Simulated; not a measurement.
## C (Fd-3m, 2 atoms in the cell): free strain along [111] against strain, fitted and tested on a withheld row

System: C (Fd-3m, 2 atoms in the cell), 2 C in the cell. From the study “C (Fd-3m, 2 atoms in the cell) under biaxial strain in the (111) plane”.

Method: DFT LDA, scalar-relativistic, plane waves, PAW; PAW set soft_1. Settings shared by all rows: cutoff 420 eV. The PAW files were made for PBE; the program adapts parts of them to the functional of the run, but their partial waves stay those of PBE, an approximation that was not tested in this session. Only the zone centre was solved, so an instability at another wavevector cannot show here.

Stress is positive in compression; energies are extrapolated to zero smearing, and E0 is that at rest; the axis is the normal of the plane; the edges not held and the atoms are relaxed in each cell.

Results; the value marked ? is withheld:

```
strain (%)  free strain along [111] (%)
        -4                       0.4992
        -3                       0.3668
        -2                       0.2388
        -1                       0.1174
         0                       0.0000
         1                            ?
         2                      -0.2192
         3                      -0.3202
         4                      -0.4169
```

Q: What free strain along [111] should the row at strain = 1 % hold? Fit a suitable law to the other rows.

**Law.** A free edge answers a strain in proportion at first, so a cubic holds the ratio and its change. In symbols, y = c0 + c1 x + c2 x² + c3 x³, both in %, with free strain along [111] in %.

**Fit.** Least squares on 8 rows gives c0 = -1.0031e-4, c1 = -0.114542, c2 = 0.002579 and c3 = 2.3107e-6.

| strain (%) | computed | fit | computed − fit |
| --- | --- | --- | --- |
| -4 | 0.4992 | 0.49918 | 0.00002 |
| -3 | 0.3668 | 0.36667 | 0.00013 |
| -2 | 0.2388 | 0.23928 | -0.00048 |
| -1 | 0.1174 | 0.11702 | 0.00038 |
| 0 | 0.0000 | -0.00010 | 0.00010 |
| 2 | -0.2192 | -0.21885 | -0.00035 |
| 3 | -0.3202 | -0.32045 | 0.00025 |
| 4 | -0.4169 | -0.41686 | -0.00004 |

At zero strain the ratio is −c1 = 0.115, the biaxial relaxation ratio of this plane.

**Prediction.** At strain = 1 % the law predicts -0.11206 %. The computed value is -0.1126 %, 0.00054 below the prediction (0.5 % of it). The row lies between fitted rows, so this is an interpolation. The miss is 2 times the rms residual of the fit, 0.00027.

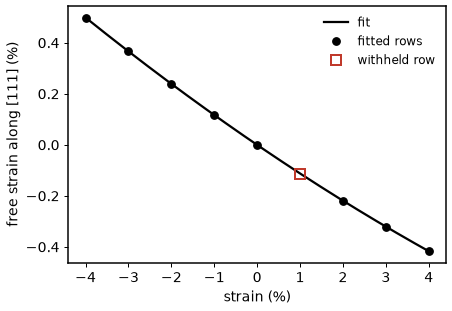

The rows, the fitted law and the withheld row.

Wall times in the study that this comes from, which may hold more runs than are used here (LDA, C, 2 atoms, cutoff 420 eV), all on 4 threads of Arm Neoverse N1, shared host:

| run | k-mesh | runs | wall time |
| --- | --- | --- | --- |
| cell relaxation | 10×10×10 | 1 | 1.1 s |
| cell relaxation | 12×12×12 | 10 | 0.82 to 5 s each |
| DFPT phonons | 12×12×12 | 9 | 9.8 to 13 s each |

[Logs are printed without paths, hosts, clocks, repeated set-up lines and the standing remarks that a program may print on its own settings, such as how far it seeks lower states.]

[Hosts, paths, dates, database ids (printed as entryN), source tags and the programs' standing remarks are cut or masked in the printed files.]
